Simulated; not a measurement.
## GaP (F-43m): energy less the reference against volume, fitted and tested on a withheld row

System: GaP (F-43m), 1 P and 1 Ga in the cell. From the study “Phonons of GaP (F-43m) against volume”.

Method: DFT LDA, scalar-relativistic, plane waves, PAW; PAW set soft_1. Settings shared by all rows: cutoff 420 eV. The PAW files were made for PBE; the program adapts parts of them to the functional of the run, but their partial waves stay those of PBE, an approximation that was not tested in this session. Only the zone centre was solved, so an instability at another wavevector cannot show here.

Each row is one cell with its response, relaxed at fixed volume as far as symmetry leaves anything free; energies are extrapolated to zero smearing, and E0 is that at rest; shape and atoms are relaxed in each cell where symmetry leaves them free.

Results; the value marked ? is withheld:

```
volume (Å³/atom)  energy less the reference (meV/atom)
           17.63                                 66.64
          18.022                                 41.01
          18.414                                 22.20
          18.806                                  9.50
          19.197                                  2.29
          19.393                                  0.56
          19.589                                  0.00
          19.981                                  2.12
          20.373                                  8.19
          20.765                                     ?
```

Q: What energy less the reference should the row at volume = 20.765 Å³/atom hold? Fit a suitable law to the other rows.

**Law.** Energy against volume follows the Birch–Murnaghan form, which is a polynomial in the Eulerian strain: third order, a cubic in t = (V/19.393)^(−2/3) − 1. In symbols, E = c0 + c1 t + c2 t² + c3 t³, with energy less the reference in meV/atom.

**Fit.** Least squares on 9 rows gives c0 = 0.56442, c1 = 169.426, c2 = 12616.6 and c3 = 2357.17.

```
volume (Å³/atom)           t  computed     fit  computed − fit
           17.63    0.065602     66.64  66.642          -0.002
          18.022    0.050094     41.01  41.008           0.002
          18.414    0.035137     22.20  22.197           0.003
          18.806    0.020702      9.50   9.500           0.000
          19.197   0.0067951      2.29   2.299          -0.009
          19.393           0      0.56   0.564          -0.004
          19.589  -0.0066816      0.00  -0.005           0.005
          19.981   -0.019716      2.12   2.110           0.010
          20.373   -0.032331      8.19   8.195          -0.005
```

The slope vanishes at t = -0.006727, so the minimum lies at V = 19.393 × (1 + t)^(−3/2) = 19.59 Å³/atom. There B = V d²E/dV² = (4/9)(1 + t)² (d²E/dt²) / V = 90.1 GPa.

**Prediction.** At volume = 20.765 Å³/atom, t = -0.044548, so the law predicts 17.847 meV/atom. The computed value is 17.80 meV/atom, 0.047 below the prediction. The row lies beyond the fitted rows, so this is an extrapolation. The miss is 8.5 times the rms residual of the fit, 0.005.

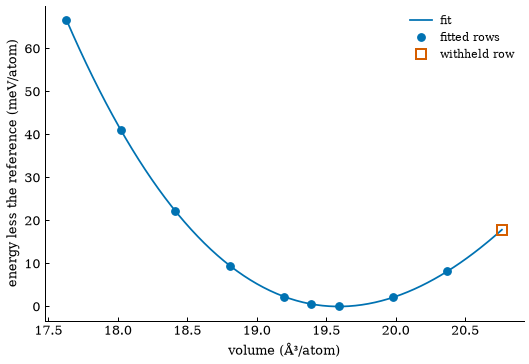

The rows, the fitted law and the withheld row.

Wall times in the study that this comes from, which may hold more runs than are used here (LDA, GaP, 2 atoms, cutoff 420 eV), all on 4 threads of Arm Neoverse V1, shared host:

| run | k-mesh | runs | wall time |
| --- | --- | --- | --- |
| cell relaxation | 8×8×8 | 1 | 2.9 s |
| cell relaxation | 12×12×12 | 1 | 2.8 s |
| DFPT phonons and Raman tensors | 12×12×12 | 1 | 1.8 min |
| SCF | 12×12×12 | 9 | 1.1 to 1.2 s each |
| DFPT phonons | 12×12×12 | 9 | 30 to 33 s each |

[Logs are printed without paths, hosts, clocks, repeated set-up lines and the standing remarks that a program may print on its own settings, such as how far it seeks lower states.]

[Hosts, paths, dates, database ids (printed as entryN), source tags and the programs' standing remarks are cut or masked in the printed files.]
